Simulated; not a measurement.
**C10H7F3O2: a spread of methods and bases**

How do the results and run time of C10H7F3O2 respond when the settings are drawn wide?

Program: an electronic-structure code, Gaussian basis. Level of theory: the settings change from run to run. These are calculated values, not measurements.

## 1. The geometry

An earlier PBE0-D4 in a triple-zeta def2 set relaxation fixed the geometry.

SMILES `O=C(/C=C(\O)c1ccccc1)C(F)(F)F`, 22 atoms, charge 0, spin multiplicity 1.

Atoms are counted from 1 here; the program's logs count them from 0.

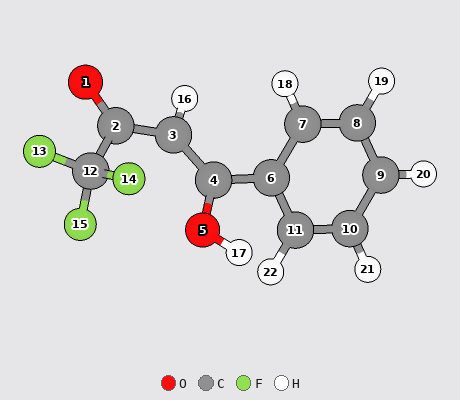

The structure; oxygen red, carbon grey, fluorine green, hydrogen white; atoms are numbered from 1 in the order of the file.

## 2. wB97/aug-cc-pVTZ

This run has finite nuclei.

The input, in.yaml:

```yaml
crystal:
  periodic: [false, false, false]
  atoms:
    - {symbol: O, position_ang: [-2.757607, -2.439874, 1.570714]}
    - {symbol: C, position_ang: [-1.647706, -1.967894, 1.651104]}
    - {symbol: C, position_ang: [-1.142281, -1.048790, 0.650156]}
    - {symbol: C, position_ang: [0.055033, -0.436156, 0.516761]}
    - {symbol: O, position_ang: [1.080631, -0.690080, 1.335435]}
    - {symbol: C, position_ang: [0.313513, 0.519562, -0.573397]}
    - {symbol: C, position_ang: [-0.676417, 1.399404, -1.007833]}
    - {symbol: C, position_ang: [-0.413525, 2.298522, -2.025753]}
    - {symbol: C, position_ang: [0.838522, 2.330881, -2.624123]}
    - {symbol: C, position_ang: [1.829323, 1.459322, -2.198929]}
    - {symbol: C, position_ang: [1.571341, 0.561382, -1.176657]}
    - {symbol: C, position_ang: [-0.795671, -2.373897, 2.883342]}
    - {symbol: F, position_ang: [-1.496767, -3.151987, 3.693316]}
    - {symbol: F, position_ang: [-0.412856, -1.300006, 3.583650]}
    - {symbol: F, position_ang: [0.296799, -3.050185, 2.514793]}
    - {symbol: H, position_ang: [-1.874135, -0.851327, -0.121841]}
    - {symbol: H, position_ang: [1.768379, -0.029289, 1.201490]}
    - {symbol: H, position_ang: [-1.645558, 1.391356, -0.523953]}
    - {symbol: H, position_ang: [-1.187356, 2.985046, -2.348232]}
    - {symbol: H, position_ang: [1.041410, 3.036113, -3.421430]}
    - {symbol: H, position_ang: [2.804529, 1.471030, -2.671046]}
    - {symbol: H, position_ang: [2.340999, -0.143432, -0.878965]}
basis:
  gaussian: {orbitals: aug-cc-pVTZ, nuclear_model: gaussian}
hamiltonian: {xc: {name: wB97}}
```

Started as:

```console
$ dft run in.yaml --threads 11 --pin off --events-out ev --progress --plain --max-ram 120832MiB --backend cuda --devices 0, --max-vram 75GiB
```

Log:

```text
Functional definition: wB97
  name "wB97"
  cite "Chai & Head-Gordon, J. Chem. Phys. 128, 084106 (2008) doi:10.1063/1.2834918"
  cite "Becke, J. Chem. Phys. 107, 8554 (1997) doi:10.1063/1.475007"
  parameter omega = 0.4/bohr
  parameter cx1 = 1.13116
  parameter cx2 = -2.74915
  parameter cx3 = 12.0900
  parameter cx4 = -5.71642
  parameter css1 = -2.55352
  parameter css2 = 11.8926
  parameter css3 = -26.9452
  parameter css4 = 17.0927
  parameter cos1 = 3.99051
  parameter cos2 = -17.0066
  parameter cos3 = 1.07292
  parameter cos4 = 8.88211
  # The coefficients of nought are those of the uniform gas.
  exchange = spin_sum(e_x_unif_sr(omega)*poly(b97_u_x, 1, cx1, cx2, cx3, cx4)) + exact_x_lr(omega)
  correlation = spin_sum(e_c_pw_same_spin*poly(b97_u_same, 1, css1, css2, css3, css4))
      + integral(e_c_pw_opposite_spin*poly(b97_u_opposite, 1, cos1, cos2, cos3, cos4))
3474 factors; their error is unknown
1625 factors; integrals over basis functions are off by at most 4.1e-5 eV
mean field evaluation 1: about -22720.9499 eV, gradient 8.0e1 eV
mean field evaluation 2: about -22722.9640 eV, gradient 8.1e1 eV
mean field evaluation 4: about -22732.7285 eV, gradient 5.4e0 eV
mean field evaluation 8: about -22732.7954 eV, gradient 1.4e-1 eV
mean field evaluation 16: about -22732.6942 eV, gradient 1.2e-3 eV
mean field -22732.69424294 eV, -835.4111046544 hartree, gradient 6.9e-5 eV, S^2 0.000000; 0 other end points of the search recorded, 0 dependent functions left out
reference -22732.69421766 eV, -835.4111037254 hartree; 55, 55 occupied and 796, 796 virtual orbitals, 3474 factors
Total energy: -22732.69421766 eV, -835.4111037254 hartree
```

Run time: 4.6 s. Hardware: 1 × H100 with 11 threads of AMD EPYC 7R13, shared host; peak host memory 1.6 GiB.

## 3. r2SCANh/aug-cc-pVDZ

Set apart from the defaults: atoms shaken by 0.08 Å.

The input, in.yaml:

```yaml
crystal:
  periodic: [false, false, false]
  atoms:
    - {symbol: O, position_ang: [-2.829734, -2.516541, 1.623609]}
    - {symbol: C, position_ang: [-1.591902, -2.018393, 1.713249]}
    - {symbol: C, position_ang: [-1.177736, -1.088711, 0.481393]}
    - {symbol: C, position_ang: [-0.093003, -0.278304, 0.437629]}
    - {symbol: O, position_ang: [1.030790, -0.804149, 1.348232]}
    - {symbol: C, position_ang: [0.395520, 0.544042, -0.513032]}
    - {symbol: C, position_ang: [-0.684603, 1.392113, -0.872928]}
    - {symbol: C, position_ang: [-0.357076, 2.430414, -2.013640]}
    - {symbol: C, position_ang: [0.795002, 2.303591, -2.669760]}
    - {symbol: C, position_ang: [1.771467, 1.327463, -2.195452]}
    - {symbol: C, position_ang: [1.530741, 0.537458, -1.056378]}
    - {symbol: C, position_ang: [-0.823019, -2.291810, 2.688140]}
    - {symbol: F, position_ang: [-1.444829, -3.160840, 3.552895]}
    - {symbol: F, position_ang: [-0.415246, -1.250369, 3.651526]}
    - {symbol: F, position_ang: [0.282060, -3.119492, 2.645754]}
    - {symbol: H, position_ang: [-1.916385, -0.904484, -0.128630]}
    - {symbol: H, position_ang: [1.642173, -0.069170, 1.183410]}
    - {symbol: H, position_ang: [-1.638690, 1.354740, -0.512949]}
    - {symbol: H, position_ang: [-1.104647, 3.000093, -2.301431]}
    - {symbol: H, position_ang: [1.012860, 2.976977, -3.256310]}
    - {symbol: H, position_ang: [2.784229, 1.448257, -2.681329]}
    - {symbol: H, position_ang: [2.382078, -0.104318, -1.003014]}
basis:
  gaussian: {orbitals: aug-cc-pVDZ}
hamiltonian: {xc: {name: r2SCANh}}
```

Launched as before.

Log, cut to the lines that bear on the results:

```text
Functional definition: r2SCANh
  name "r2SCANh"
  cite "Bursch, Neugebauer, Ehlert & Grimme, J. Chem. Phys. 156, 134105 (2022) doi:10.1063/5.0086040"
  cite "Furness, Kaplan, Ning, Perdew & Sun, J. Phys. Chem. Lett. 11, 8208 (2020) doi:10.1021/acs.jpclett.0c02405"
  cite "Furness, Kaplan, Ning, Perdew & Sun, J. Phys. Chem. Lett. 11, 9248 (2020) doi:10.1021/acs.jpclett.0c03077"
  parent r2scan
[...]
3602 factors; their error is unknown
[...]
mean field -22710.96247880 eV, -834.6124770525 hartree, gradient 4.0e-5 eV, S^2 0.000000; 0 other end points of the search recorded, 0 dependent functions left out
reference -22710.96252750 eV, -834.6124788423 hartree; 55, 55 occupied and 353, 353 virtual orbitals, 3602 factors
Total energy: -22710.96252750 eV, -834.6124788423 hartree
```

It took 2.6 s on 1 × H100 with 11 threads of AMD EPYC 7R13, shared host; peak host memory 1.1 GiB.

## 4. PBE-QIDH/cc-pVTZ-DK

Set apart from the defaults: unrestricted orbitals.

The input, in.yaml:

```yaml
crystal:
  periodic: [false, false, false]
  atoms:
    - {symbol: O, position_ang: [-2.757607, -2.439874, 1.570714]}
    - {symbol: C, position_ang: [-1.647706, -1.967894, 1.651104]}
    - {symbol: C, position_ang: [-1.142281, -1.048790, 0.650156]}
    - {symbol: C, position_ang: [0.055033, -0.436156, 0.516761]}
    - {symbol: O, position_ang: [1.080631, -0.690080, 1.335435]}
    - {symbol: C, position_ang: [0.313513, 0.519562, -0.573397]}
    - {symbol: C, position_ang: [-0.676417, 1.399404, -1.007833]}
    - {symbol: C, position_ang: [-0.413525, 2.298522, -2.025753]}
    - {symbol: C, position_ang: [0.838522, 2.330881, -2.624123]}
    - {symbol: C, position_ang: [1.829323, 1.459322, -2.198929]}
    - {symbol: C, position_ang: [1.571341, 0.561382, -1.176657]}
    - {symbol: C, position_ang: [-0.795671, -2.373897, 2.883342]}
    - {symbol: F, position_ang: [-1.496767, -3.151987, 3.693316]}
    - {symbol: F, position_ang: [-0.412856, -1.300006, 3.583650]}
    - {symbol: F, position_ang: [0.296799, -3.050185, 2.514793]}
    - {symbol: H, position_ang: [-1.874135, -0.851327, -0.121841]}
    - {symbol: H, position_ang: [1.768379, -0.029289, 1.201490]}
    - {symbol: H, position_ang: [-1.645558, 1.391356, -0.523953]}
    - {symbol: H, position_ang: [-1.187356, 2.985046, -2.348232]}
    - {symbol: H, position_ang: [1.041410, 3.036113, -3.421430]}
    - {symbol: H, position_ang: [2.804529, 1.471030, -2.671046]}
    - {symbol: H, position_ang: [2.340999, -0.143432, -0.878965]}
basis:
  gaussian: {orbitals: cc-pVTZ-DK}
magnetization: {spin_polarized: true, initial_magnetization: 0}
hamiltonian: {xc: {name: PBE-QIDH}}
output: {forces: true}
```

The command is unchanged.

Log, cut to the lines that bear on the results:

```text
Functional definition: PBE-QIDH
  name "PBE-QIDH"
  cite "Brémond, Sancho-García, Pérez-Jiménez & Adamo, J. Chem. Phys. 141, 031101 (2014) doi:10.1063/1.4890314"
  cite "Perdew, Burke & Ernzerhof, Phys. Rev. Lett. 77, 3865 (1996) doi:10.1103/PhysRevLett.77.3865"
[...]
3278 factors; integrals over basis functions are off by at most 1.0e-3 eV
[...]
mean field -22694.36495893 eV, -834.0025294477 hartree, gradient 5.2e-6 eV, S^2 0.000000; 4 other end points of the search recorded, 0 dependent functions left out
15 core orbitals not correlated: weight in the atoms' cores, before any rotation towards them, 1.000 or more for the frozen orbitals, at most 0.000 for the correlated occupied ones
reference -22694.36497232 eV, -834.0025299398 hartree; 40, 40 occupied and 493, 493 virtual orbitals, 3278 factors
second order -84.74271277 eV of doubles, -0.00000000 eV of singles
[...]
Atom 12 at    -1.496767    -3.151987     3.693316 Å, force     0.218701     0.257396    -0.275910 eV/Å
Atom 13 at    -0.412856    -1.300006     3.583650 Å, force    -0.122285    -0.373416    -0.260525 eV/Å
Atom 14 at     0.296799    -3.050185     2.514793 Å, force    -0.374642     0.253175     0.122979 eV/Å
Atom 15 at    -1.874135    -0.851327    -0.121841 Å, force     0.131565    -0.021553     0.122106 eV/Å
Atom 16 at     1.768379    -0.029289     1.201490 Å, force    -0.253296    -0.192165     0.017131 eV/Å
Atom 17 at    -1.645558     1.391356    -0.523953 Å, force     0.156168    -0.002480    -0.075288 eV/Å
Atom 18 at    -1.187356     2.985046    -2.348232 Å, force     0.133732    -0.118415     0.055273 eV/Å
Atom 19 at     1.041410     3.036113    -3.421430 Å, force    -0.035247    -0.121588     0.137877 eV/Å
Atom 20 at     2.804529     1.471030    -2.671046 Å, force    -0.167763    -0.001496     0.081732 eV/Å
Atom 21 at     2.340999    -0.143432    -0.878965 Å, force    -0.128927     0.114318    -0.031227 eV/Å
Dipole moment:     0.738609     0.995860    -0.816558 e Å
```

Run time: 13 s. Hardware: 1 × H100 with 11 threads of AMD EPYC 7R13, shared host; peak host memory 5.7 GiB.

Largest force 0.471 eV/Å, dipole 7.13 D, ⟨S²⟩ 0.000.

## 5. RPA/aug-cc-pVTZ

This run has coordinates scaled by 0.92.

The input, in.yaml:

```yaml
crystal:
  periodic: [false, false, false]
  atoms:
    - {symbol: O, position_ang: [-2.536998, -2.244684, 1.445057]}
    - {symbol: C, position_ang: [-1.515889, -1.810463, 1.519016]}
    - {symbol: C, position_ang: [-1.050898, -0.964887, 0.598144]}
    - {symbol: C, position_ang: [0.050630, -0.401264, 0.475420]}
    - {symbol: O, position_ang: [0.994181, -0.634873, 1.228601]}
    - {symbol: C, position_ang: [0.288432, 0.477997, -0.527525]}
    - {symbol: C, position_ang: [-0.622303, 1.287452, -0.927207]}
    - {symbol: C, position_ang: [-0.380443, 2.114640, -1.863693]}
    - {symbol: C, position_ang: [0.771440, 2.144411, -2.414193]}
    - {symbol: C, position_ang: [1.682977, 1.342576, -2.023015]}
    - {symbol: C, position_ang: [1.445634, 0.516471, -1.082524]}
    - {symbol: C, position_ang: [-0.732017, -2.183985, 2.652674]}
    - {symbol: F, position_ang: [-1.377026, -2.899828, 3.397851]}
    - {symbol: F, position_ang: [-0.379828, -1.196006, 3.296958]}
    - {symbol: F, position_ang: [0.273055, -2.806170, 2.313609]}
    - {symbol: H, position_ang: [-1.724205, -0.783221, -0.112094]}
    - {symbol: H, position_ang: [1.626909, -0.026946, 1.105371]}
    - {symbol: H, position_ang: [-1.513913, 1.280048, -0.482036]}
    - {symbol: H, position_ang: [-1.092368, 2.746242, -2.160373]}
    - {symbol: H, position_ang: [0.958097, 2.793224, -3.147716]}
    - {symbol: H, position_ang: [2.580167, 1.353347, -2.457362]}
    - {symbol: H, position_ang: [2.153719, -0.131958, -0.808648]}
basis:
  gaussian: {orbitals: aug-cc-pVTZ}
hamiltonian: {xc: {name: HF}}
correlation: {method: rpa}
```

Same command.

Log:

```text
Functional definition: HF
  name "HF"
  cite "Fock, Z. Phys. 61, 126 (1930) doi:10.1007/BF01340294"
  parent pbe
  exchange = exact_x
  correlation = 0
5013 factors; integrals over basis functions are off by at most 1.1e-3 eV
mean field evaluation 1: about -22597.0970 eV, gradient 7.5e1 eV
mean field evaluation 2: about -22597.5839 eV, gradient 7.5e1 eV
mean field evaluation 4: about -22608.8953 eV, gradient 7.9e0 eV
mean field evaluation 8: about -22609.0626 eV, gradient 3.0e-1 eV
mean field -22609.06314612 eV, -830.8677456464 hartree, gradient 3.6e-6 eV, S^2 0.000000; 0 other end points of the search recorded, 0 dependent functions left out
15 core orbitals not correlated: weight in the atoms' cores, before any rotation towards them, 1.000 or more for the frozen orbitals, at most 0.000 for the correlated occupied ones
reference -22609.06314612 eV, -830.8677456464 hartree; 40, 40 occupied and 796, 796 virtual orbitals, 5013 factors
Total energy: -22696.31425191 eV, -834.0741646433 hartree
```

It took 7.5 s on 1 × H100 with 11 threads of AMD EPYC 7R13, shared host; peak host memory 11 GiB.

## 6. SPW92/def2-TZVP

Set apart from the defaults: atoms shaken by 0.15 Å.

The input, in.yaml:

```yaml
crystal:
  periodic: [false, false, false]
  atoms:
    - {symbol: O, position_ang: [-2.727463, -2.165290, 1.383477]}
    - {symbol: C, position_ang: [-1.709252, -1.849648, 1.589712]}
    - {symbol: C, position_ang: [-1.168143, -1.273180, 0.705335]}
    - {symbol: C, position_ang: [-0.105924, -0.317818, 0.338807]}
    - {symbol: O, position_ang: [0.826846, -0.866746, 1.205928]}
    - {symbol: C, position_ang: [0.573626, 0.513792, -0.419456]}
    - {symbol: C, position_ang: [-0.778224, 1.527058, -1.195249]}
    - {symbol: C, position_ang: [-0.328365, 2.367466, -2.107600]}
    - {symbol: C, position_ang: [0.829511, 2.448412, -2.252838]}
    - {symbol: C, position_ang: [1.553822, 1.490237, -2.097318]}
    - {symbol: C, position_ang: [1.534643, 0.594458, -1.234475]}
    - {symbol: C, position_ang: [-0.586569, -2.439630, 2.696158]}
    - {symbol: F, position_ang: [-1.692556, -3.036833, 3.606078]}
    - {symbol: F, position_ang: [-0.483850, -1.431305, 3.684425]}
    - {symbol: F, position_ang: [0.432865, -2.892992, 2.585919]}
    - {symbol: H, position_ang: [-1.981497, -1.112219, 0.008358]}
    - {symbol: H, position_ang: [1.781587, -0.064021, 1.287936]}
    - {symbol: H, position_ang: [-1.700537, 1.480997, -0.337021]}
    - {symbol: H, position_ang: [-1.251848, 3.217200, -2.390190]}
    - {symbol: H, position_ang: [0.822306, 3.276140, -3.283877]}
    - {symbol: H, position_ang: [2.784327, 1.237814, -2.415617]}
    - {symbol: H, position_ang: [2.378084, -0.314877, -1.113336]}
basis:
  gaussian: {orbitals: def2-TZVP}
hamiltonian: {xc: {name: SPW92}}
```

Same command.

Log:

```text
Functional definition: SPW92
  name "SPW92"
  cite "Dirac, Proc. Camb. Phil. Soc. 26, 376 (1930) doi:10.1017/S0305004100016108"
  cite "Slater, Phys. Rev. 81, 385 (1951) doi:10.1103/PhysRev.81.385"
  cite "Perdew & Wang, Phys. Rev. B 45, 13244 (1992) doi:10.1103/PhysRevB.45.13244"
  exchange = slater_x
  correlation = pw_c
2878 factors; their error is unknown
mean field evaluation 1: about -22497.5091 eV, gradient 1.4e2 eV
mean field evaluation 2: about -22262.4339 eV, gradient 3.1e2 eV
mean field evaluation 4: about -22535.7708 eV, gradient 5.4e1 eV
mean field evaluation 8: about -22541.8074 eV, gradient 6.7e0 eV
mean field evaluation 16: about -22541.9322 eV, gradient 3.5e-2 eV
mean field evaluation 32: about -22535.0117 eV, gradient 2.0e1 eV
mean field -22541.87029938 eV, -828.3984540739 hartree, gradient 3.1e-5 eV, S^2 0.000000; 1 other end points of the search recorded, 0 dependent functions left out
reference -22541.87035190 eV, -828.3984560036 hartree; 55, 55 occupied and 452, 452 virtual orbitals, 2878 factors
Total energy: -22541.87035190 eV, -828.3984560036 hartree
```

Wall time 2.2 s (1 × H100 with 11 threads of AMD EPYC 7R13, shared host); peak host memory 1.1 GiB.

## 7. r2SCAN0/6-31G

Set apart from the defaults: coordinates scaled by 1.25, high accuracy.

The input, in.yaml:

```yaml
crystal:
  periodic: [false, false, false]
  atoms:
    - {symbol: O, position_ang: [-3.447008, -3.049843, 1.963392]}
    - {symbol: C, position_ang: [-2.059632, -2.459868, 2.063880]}
    - {symbol: C, position_ang: [-1.427851, -1.310987, 0.812695]}
    - {symbol: C, position_ang: [0.068791, -0.545195, 0.645951]}
    - {symbol: O, position_ang: [1.350789, -0.862600, 1.669294]}
    - {symbol: C, position_ang: [0.391891, 0.649452, -0.716746]}
    - {symbol: C, position_ang: [-0.845521, 1.749255, -1.259792]}
    - {symbol: C, position_ang: [-0.516906, 2.873152, -2.532191]}
    - {symbol: C, position_ang: [1.048152, 2.913602, -3.280154]}
    - {symbol: C, position_ang: [2.286654, 1.824152, -2.748662]}
    - {symbol: C, position_ang: [1.964177, 0.701727, -1.470821]}
    - {symbol: C, position_ang: [-0.994589, -2.967371, 3.604177]}
    - {symbol: F, position_ang: [-1.870959, -3.939984, 4.616645]}
    - {symbol: F, position_ang: [-0.516070, -1.625008, 4.479562]}
    - {symbol: F, position_ang: [0.370998, -3.812731, 3.143491]}
    - {symbol: H, position_ang: [-2.342669, -1.064159, -0.152302]}
    - {symbol: H, position_ang: [2.210474, -0.036612, 1.501863]}
    - {symbol: H, position_ang: [-2.056947, 1.739195, -0.654941]}
    - {symbol: H, position_ang: [-1.484195, 3.731307, -2.935290]}
    - {symbol: H, position_ang: [1.301763, 3.795141, -4.276788]}
    - {symbol: H, position_ang: [3.505662, 1.838787, -3.338807]}
    - {symbol: H, position_ang: [2.926249, -0.179290, -1.098706]}
basis:
  gaussian: {orbitals: 6-31G}
hamiltonian: {xc: {name: r2SCAN0}}
accuracy: high
output: {forces: true}
```

Started as:

```console
$ dft run in.yaml --threads 11 --pin off --events-out ev --progress --plain --max-ram 120832MiB --backend cpu
```

Log, cut to the lines that bear on the results:

```text
Functional definition: r2SCAN0
  name "r2SCAN0"
  cite "Bursch, Neugebauer, Ehlert & Grimme, J. Chem. Phys. 156, 134105 (2022) doi:10.1063/5.0086040"
  cite "Furness, Kaplan, Ning, Perdew & Sun, J. Phys. Chem. Lett. 11, 8208 (2020) doi:10.1021/acs.jpclett.0c02405"
  cite "Furness, Kaplan, Ning, Perdew & Sun, J. Phys. Chem. Lett. 11, 9248 (2020) doi:10.1021/acs.jpclett.0c03077"
  parent r2scan
[...]
3812 factors; integrals over basis functions are off by at most 8.3e-8 eV
[...]
mean field -22677.61363236 eV, -833.3869295505 hartree, gradient 6.1e-9 eV, S^2 0.000000; 0 other end points of the search recorded, 0 dependent functions left out
[...]
reference -22677.61363301 eV, -833.3869295746 hartree; 55, 55 occupied and 94, 94 virtual orbitals, 3812 factors
Total energy: -22677.61363301 eV, -833.3869295746 hartree
[...]
Atom 12 at    -1.870959    -3.939984     4.616645 Å, force     3.180764     3.410928    -3.477380 eV/Å
Atom 13 at    -0.516070    -1.625008     4.479562 Å, force    -1.519076    -4.648068    -2.884896 eV/Å
Atom 14 at     0.370998    -3.812731     3.143491 Å, force    -4.584571     2.892952     1.735807 eV/Å
Atom 15 at    -2.342669    -1.064159    -0.152302 Å, force     3.322665    -0.942928     3.505068 eV/Å
Atom 16 at     2.210474    -0.036612     1.501863 Å, force    -4.107375    -3.288760     0.343321 eV/Å
Atom 17 at    -2.056947     1.739195    -0.654941 Å, force     4.383717     0.029180    -2.153582 eV/Å
Atom 18 at    -1.484195     3.731307    -2.935290 Å, force     3.482593    -3.122435     1.477968 eV/Å
Atom 19 at     1.301763     3.795141    -4.276788 Å, force    -0.918983    -3.187049     3.604855 eV/Å
Atom 20 at     3.505662     1.838787    -3.338807 Å, force    -4.403045    -0.076431     2.160035 eV/Å
Atom 21 at     2.926249    -0.179290    -1.098706 Å, force    -3.494021     3.123356    -1.320821 eV/Å
Dipole moment:     0.776623     1.646091    -1.652545 e Å
```

It took 8.5 s on 11 threads of AMD EPYC 7R13, shared host; peak memory 1.3 GiB.

Largest force 10.448 eV/Å, dipole 11.81 D.

(Continued in part 2 of 2.)
